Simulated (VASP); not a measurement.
# SnAu: electron bands

SnAu, hexagonal, space group P6₃/mmc (No. 194); a = 4.265 Å and c = 5.448 Å. The bands below were calculated in VASP with the r²SCAN functional (8 × 8 × 6 k-points). Zero is the Fermi level.

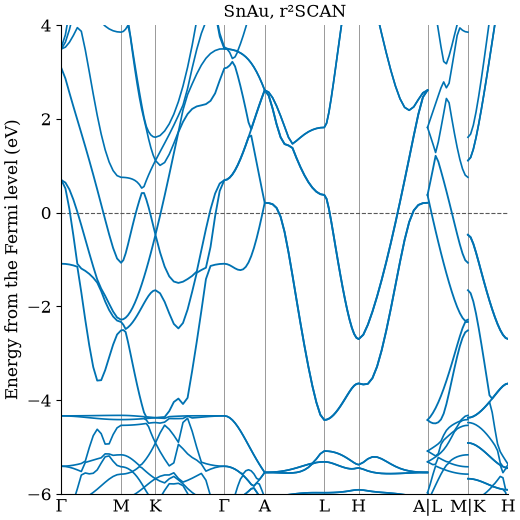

There is no gap: four bands pass through the Fermi level on the path. The lowest of them runs from −4.49 eV between L and M (about 20 % of the way from L) to 0.21 eV at A. Another, higher up, runs from −4.42 eV at L to 1.65 eV between A and Γ (about 33 % of the way from A). No spin–orbit coupling is included, which for Au and Sn changes the bands noticeably.

Measured cost: 2 min on 4 MPI ranks of Intel Xeon 6975P-C (Granite Rapids), shared host (VASP, SCF and bands, r2SCAN, SnAu, 4 atoms, k-mesh 8×8×6, cutoff 400 eV).
